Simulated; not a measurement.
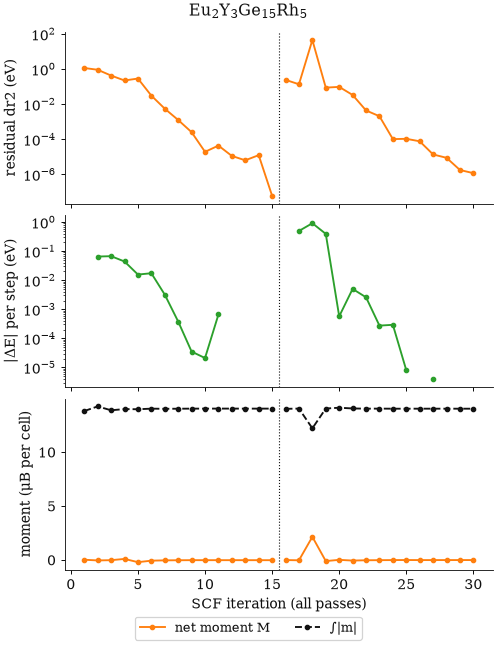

Convergence history. SCF iterations of a calculation: density residual dr2, step-to-step change of the Harris–Foulkes energy, magnetic moments. The run: Eu₂Y₃Ge₁₅Rh₅ (25 atoms in the cell), by the program, DFT PBE, scalar-relativistic, plane waves, PAW; cutoff 420 eV, 4×4×4 k-mesh, Gaussian smearing of 0.05 eV, collinear spins. Each stretch between dotted lines is the SCF of one geometry step of a relaxation. The run starts from the density of an earlier run. Energy differences below 3 × 10⁻⁶ eV aren't drawn. dr2 is the charge part; the magnetisation has a residual of its own.

It was still iterating, at step 30, when the time limit ended it. There are 2 passes, of 15 and 15 iterations. In pass 2 (steps counted along the axis), the residual first shoots up to about 50 at step 18. It is still falling at the last step (down to 1.2 × 10⁻⁶). The residual starts near 1 and ends near 10⁻⁶ eV. The net moment stays near 0.0 μB per cell, with excursions between −0.2 and 2.2 on the way, though in an unconverged run this needn't be final.

The PBE cell relaxation behind this (25 atoms in its input) was stopped at its time limit after 8.6 min of wall time on 8 threads of Arm Neoverse V2, with a peak memory of 7.8 GiB. The host was shared, so the time is rough. The program was a development build.
